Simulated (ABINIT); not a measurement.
**LaS: positron calculation (part 1 of 2)**

System: LaS (Fm-3m, 2 atoms in the cell).
Method: Kohn-Sham DFT of a periodic cell, PBE, JTH PAW PBE v2.0, no spin polarisation (ABINIT 10.8.3).

The structure derives from an entry of the Crystallography Open Database.

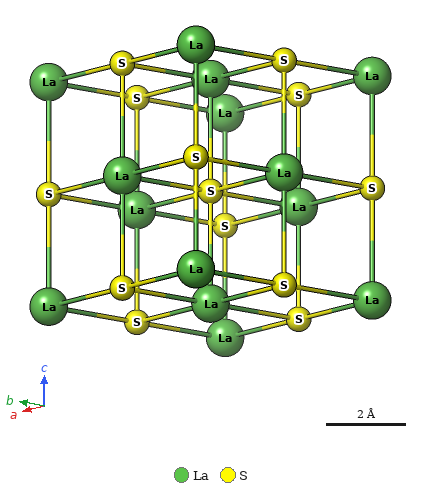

Figure 1. The structure (ball-and-stick view of the cell 4 times as large as that of the calculation, set on its symmetry axes, seen at an oblique angle). Near neighbours in the crystal (not all of them lie inside the picture): La has 6 S at 2.93 Å; S has 6 La at 2.93 Å.

### The input
```
# Datasets
ndtset 2

# Pseudopotentials
pp_dirpath "./"
pseudos "La.GGA_PBE-JTH.xml, S.GGA_PBE-JTH.xml"

# Structure
acell 7.8223381729 7.8223381729 7.8223381729
rprim
     0.0000000000     0.7071067812     0.7071067812
     0.7071067812     0.0000000000     0.7071067812
     0.7071067812     0.7071067812     0.0000000000
ntypat 2
znucl 57 16
natom 2
typat 1 2
xred
            0.0            0.0            0.0
            1/2            1/2            1/2

# Plane-wave basis
ecut 15.0
pawecutdg 30.0

# Exchange and correlation
ixc 11

# SCF cycle
nstep 80

# Output
iomode 3
prteig 0
prtebands 0
prtwf 0

# Dataset 1: electrons
kptopt1 1
ngkpt1 6 6 6
nshiftk1 1
shiftk1 0.0 0.0 0.0
nband1 16
occopt1 3
tsmear1 0.05 eV
tolvrs1 1.0e-10
prtden1 1

# Dataset 2: positron in the electrons' density
positron2 1
ixcpositron2 3
getden2 1
kptopt2 0
nkpt2 1
kpt2 0.0 0.0 0.0
nband2 1
occopt2 2
occ2 1.0
posocc2 1.0
toldfe2 1.0e-9
optforces2 0
optstress2 0
prtden2 0
```

Launched with:
```bash
abinit run.abi > log 2>&1
```

### Output
```
.Version 10.8.3 of ABINIT
 DATASET    1 : space group Fm -3 m (#225); Bravais cF (face-center cubic)
================================================================================
 Values of the parameters that define the memory need for DATASET  1.
     intxc =       0    ionmov =       0      iscf =      17    lmnmax =      32
     lnmax =       8     mgfft =      30  mpssoang =       4    mqgrid =    3001
     natom =       2  nloc_mem =       2    nspden =       1   nspinor =       1
    nsppol =       1      nsym =      48    n1xccc =       1    ntypat =       2
    occopt =       3   xclevel =       2
       mpw =         955          nfft =       27000          nkpt =          16
 PAW method is used; the additional fine FFT grid is defined by:
   mgfftf=        40    nfftf =     64000
================================================================================
================================================================================

 DATASET    2 : space group Fm -3 m (#225); Bravais cF (face-center cubic)
================================================================================
 Values of the parameters that define the memory need for DATASET  2.
     intxc =       0    ionmov =       0      iscf =      17    lmnmax =      32
     lnmax =       8     mgfft =      30  mpssoang =       4    mqgrid =    3001
     natom =       2  nloc_mem =       2    nspden =       1   nspinor =       1
    nsppol =       1      nsym =      48    n1xccc =       1    ntypat =       2
    occopt =       2   xclevel =       2
       mpw =         471          nfft =       27000          nkpt =           1
 PAW method is used; the additional fine FFT grid is defined by:
   mgfftf=        40    nfftf =     64000
================================================================================
================================================================================

--------------------------------------------------------------------------------
------------- Echo of variables that govern the present computation ------------
--------------------------------------------------------------------------------
 -outvars: echo values of preprocessed input variables --------
            acell      7.8223381729E+00  7.8223381729E+00  7.8223381729E+00 Bohr
              amu      1.38905500E+02  3.20660000E+01
             ecut      1.50000000E+01 Hartree
           getden1          0
           getden2          1
              ixc          11
      ixcpositron1          1
      ixcpositron2          3
           jdtset        1    2
           kptopt1          1
           kptopt2          0
         kptrlatt        6    0    0      0    6    0      0    0    6
          kptrlen1     4.69340290E+01
          kptrlen2     3.00000000E+01
            natom           2
            nband1         16
            nband2          1
           ndtset           2
            ngfft          30      30      30
          ngfftdg          40      40      40
             nkpt1         16
             nkpt2          1
            nstep          80
             nsym          48
           ntypat           2
           occopt1          3
           occopt2          2
        optforces1          2
        optforces2          0
        optstress1          1
        optstress2          0
        pawecutdg      3.00000000E+01 Hartree
         positron1          0
         positron2          1
           prtden1          1
           prtden2          0
        prtebands           0
           prteig           0
            prtwf           0
            rprim      0.0000000000E+00  7.0710678120E-01  7.0710678120E-01
                       7.0710678120E-01  0.0000000000E+00  7.0710678120E-01
                       7.0710678120E-01  7.0710678120E-01  0.0000000000E+00
           shiftk1     0.00000000E+00  0.00000000E+00  0.00000000E+00
           shiftk2     5.00000000E-01  5.00000000E-01  5.00000000E-01
          spgroup         225
           toldfe1     0.00000000E+00 Hartree
           toldfe2     1.00000000E-09 Hartree
           tolvrs1     1.00000000E-10
           tolvrs2     0.00000000E+00
           tsmear1     1.83746611E-03 Hartree
           tsmear2     1.00000000E-02 Hartree
            typat      1  2
           useylm           1
           xangst      0.0000000000E+00  0.0000000000E+00  0.0000000000E+00
                       2.9269999981E+00  2.9269999981E+00  2.9269999981E+00
            xcart      0.0000000000E+00  0.0000000000E+00  0.0000000000E+00
                       5.5312283669E+00  5.5312283669E+00  5.5312283669E+00
             xred      0.0000000000E+00  0.0000000000E+00  0.0000000000E+00
                       5.0000000000E-01  5.0000000000E-01  5.0000000000E-01
            znucl       57.00000   16.00000

================================================================================

 chkinp: Checking input parameters for consistency, jdtset=   1.

 chkinp: Checking input parameters for consistency, jdtset=   2.

================================================================================
== DATASET  1 ==================================================================

--- !DatasetInfo
iteration_state: {dtset: 1, }
dimensions: {natom: 2, nkpt: 16, mband: 16, nsppol: 1, nspinor: 1, nspden: 1, mpw: 955, }
cutoff_energies: {ecut:  15.0, pawecutdg:  30.0, }
electrons: {nelect:   1.70000000E+01, charge:   0.00000000E+00, occopt:   3.00000000E+00, tsmear:   1.83746611E-03, }
meta: {optdriver: 0, ionmov: 0, optcell: 0, iscf: 17, paral_kgb: 0, }
...

 Exchange-correlation functional for the present dataset will be:
  GGA: Perdew-Burke-Ernzerhof functional - ixc=11
  J.P.Perdew, K.Burke, M.Ernzerhof, PRL 77, 3865 (1996)

 Real(R)+Recip(G) space primitive vectors, cartesian coordinates (Bohr,Bohr^-1):
 R(1)=  0.0000000  5.5312284  5.5312284  G(1)= -0.0903958  0.0903958  0.0903958
 R(2)=  5.5312284  0.0000000  5.5312284  G(2)=  0.0903958 -0.0903958  0.0903958
 R(3)=  5.5312284  5.5312284  0.0000000  G(3)=  0.0903958  0.0903958 -0.0903958
 Unit cell volume ucvol=  3.3845019E+02 bohr^3
 Angles (23,13,12)=  6.00000000E+01  6.00000000E+01  6.00000000E+01 degrees

 Coarse grid specifications (used for wave-functions):

 getcut: wavevector=  0.0000  0.0000  0.0000  ngfft=  30  30  30
         ecut(hartree)=     15.000   => boxcut(ratio)=   2.20220

 getcut : COMMENT -
  Note that boxcut > 2.2 ; recall that boxcut=Gcut(box)/Gcut(sphere) = 2
  is sufficient for exact treatment of convolution.
  Such a large boxcut is a waste : you could raise ecut
  e.g. ecut=   18.186249 Hartrees makes boxcut=2

 Fine grid specifications (used for densities):

 getcut: wavevector=  0.0000  0.0000  0.0000  ngfft=  40  40  40
         ecut(hartree)=     30.000   => boxcut(ratio)=   2.07395

--- Pseudopotential description ------------------------------------------------
- pspini: atom type   1  psp file is ./La.GGA_PBE-JTH.xml
 Pseudopotential format is: paw10
 basis_size (lnmax)=  8 (lmn_size= 32), orbitals=   0   0   1   1   2   2   3   3
 Spheres core radius: rc_sph= 2.51647158
 Shapefunction is SIN type: shapef(r)=[sin(pi*r/rshp)/(pi*r/rshp)]**2
 Radius for shape functions =  1.95079210
 Compensation charge density is not taken into account in XC energy/potential

- pspini: atom type   2  psp file is ./S.GGA_PBE-JTH.xml
 Pseudopotential format is: paw10
 basis_size (lnmax)=  4 (lmn_size=  8), orbitals=   0   0   1   1
 Spheres core radius: rc_sph= 1.90380259
 Shapefunction is SIN type: shapef(r)=[sin(pi*r/rshp)/(pi*r/rshp)]**2
 Radius for shape functions =  1.40128485
 Compensation charge density is not taken into account in XC energy/potential

   1.13533979E+03                                ecore*ucvol(ha*bohr**3)
--------------------------------------------------------------------------------

================================================================================

--- !BeginCycle
iteration_state: {dtset: 1, }
solver: {iscf: 17, nstep: 80, nline: 4, wfoptalg: 10, }
tolerances: {tolvrs: 1.00E-10, }
...

     iter   Etot(hartree)      deltaE(h)  residm     nres2
 ETOT  1  -42.421797998141    -4.242E+01 2.646E-01 9.237E-01
 ETOT  2  -42.489390110737    -6.759E-02 1.733E-02 1.817E-01
 ETOT  3  -42.489125688932     2.644E-04 1.755E-03 3.628E-02
 ETOT  4  -42.489139019025    -1.333E-05 8.884E-04 1.360E-03
 ETOT  5  -42.489149290905    -1.027E-05 5.919E-04 5.180E-05
 ETOT  6  -42.489149705862    -4.150E-07 5.484E-04 3.296E-06
 ETOT  7  -42.489149741784    -3.592E-08 3.119E-04 5.321E-07
 ETOT  8  -42.489149743034    -1.250E-09 2.719E-04 4.291E-08
 ETOT  9  -42.489149743278    -2.443E-10 1.310E-04 1.043E-09
 ETOT 10  -42.489149743289    -1.059E-11 1.160E-04 9.236E-11

 At SCF step   10       nres2   =  9.24E-11 < tolvrs=  1.00E-10 =>converged.

 Cartesian components of stress tensor (hartree/bohr^3)
  sigma(1 1)= -4.61489926E-05  sigma(3 2)=  0.00000000E+00
  sigma(2 2)= -4.61489926E-05  sigma(3 1)=  0.00000000E+00
  sigma(3 3)= -4.61489926E-05  sigma(2 1)=  0.00000000E+00

--- !ResultsGS
iteration_state: {dtset: 1, }
comment   : Summary of ground state results
lattice_vectors:
- [  0.0000000,   5.5312284,   5.5312284, ]
- [  5.5312284,   0.0000000,   5.5312284, ]
- [  5.5312284,   5.5312284,   0.0000000, ]
lattice_lengths: [   7.82234,    7.82234,    7.82234, ]
lattice_angles: [ 60.000,  60.000,  60.000, ] # degrees, (23, 13, 12)
lattice_volume:   3.3845019E+02
convergence: {deltae: -1.059E-11, res2:  9.236E-11, residm:  1.160E-04, diffor: null, }
etotal    :  -4.24891497E+01
entropy   :   0.00000000E+00
fermie    :   2.44848556E-01
cartesian_stress_tensor: # hartree/bohr^3
- [ -4.61489926E-05,   0.00000000E+00,   0.00000000E+00, ]
- [  0.00000000E+00,  -4.61489926E-05,   0.00000000E+00, ]
- [  0.00000000E+00,   0.00000000E+00,  -4.61489926E-05, ]
pressure_GPa:   1.3578E+00
xred      :
- [  0.0000E+00,   0.0000E+00,   0.0000E+00, La]
- [  5.0000E-01,   5.0000E-01,   5.0000E-01,  S]
cartesian_forces: # hartree/bohr
- [ -0.00000000E+00,  -0.00000000E+00,  -0.00000000E+00, ]
- [ -0.00000000E+00,  -0.00000000E+00,  -0.00000000E+00, ]
force_length_stats: {min:   0.00000000E+00, max:   0.00000000E+00, mean:   0.00000000E+00, }
...

 Integrated electronic density in atomic spheres:
 ------------------------------------------------
 Atom  Sphere_radius  Integrated_density
    1        2.51647          7.95001782
    2        1.90380          3.59666049

================================================================================

 ----iterations are completed or convergence reached----

 Mean square residual over all n,k,spin=   70.608E-08; max=  11.597E-05
 reduced coordinates (array xred) for    2 atoms
       0.000000000000      0.000000000000      0.000000000000
       0.500000000000      0.500000000000      0.500000000000
 rms dE/dt=  0.0000E+00; max dE/dt=  0.0000E+00; dE/dt below (all hartree)
    1       0.000000000000      0.000000000000      0.000000000000
    2       0.000000000000      0.000000000000      0.000000000000

 cartesian coordinates (angstrom) at end:
    1      0.00000000000000     0.00000000000000     0.00000000000000
    2      2.92699999807651     2.92699999807651     2.92699999807651

 cartesian forces (hartree/bohr) at end:
    1     -0.00000000000000    -0.00000000000000    -0.00000000000000
    2     -0.00000000000000    -0.00000000000000    -0.00000000000000
 frms,max,avg= 0.0000000E+00 0.0000000E+00   0.000E+00  0.000E+00  0.000E+00 h/b

 cartesian forces (eV/Angstrom) at end:
    1     -0.00000000000000    -0.00000000000000    -0.00000000000000
    2     -0.00000000000000    -0.00000000000000    -0.00000000000000
 frms,max,avg= 0.0000000E+00 0.0000000E+00   0.000E+00  0.000E+00  0.000E+00 e/A
 length scales=  7.822338172900  7.822338172900  7.822338172900 bohr
              =  4.139403094267  4.139403094267  4.139403094267 angstroms
 Fermi (or HOMO) energy (hartree) =   0.24485   Average Vxc (hartree)=  -0.38369
 Eigenvalues (hartree) for nkpt=  16  k points:
 kpt#   1, nband= 16, wtk=  0.00463, kpt=  0.0000  0.0000  0.0000 (reduced coord)
  -0.97600   -0.36981   -0.36981   -0.36981   -0.27177    0.12007    0.12007    0.12007
   0.24755    0.24755    0.24755    0.28324    0.28324    0.28989    0.29605    0.31615
      occupation numbers for kpt#   1
   2.00000    2.00000    2.00000    2.00000    2.00000    2.00000    2.00000    2.00000
   0.37415    0.37415    0.37415    0.00000    0.00000    0.00000    0.00000    0.00000
 prteigrs : prtvol=0 or 1, do not print more k-points.
```
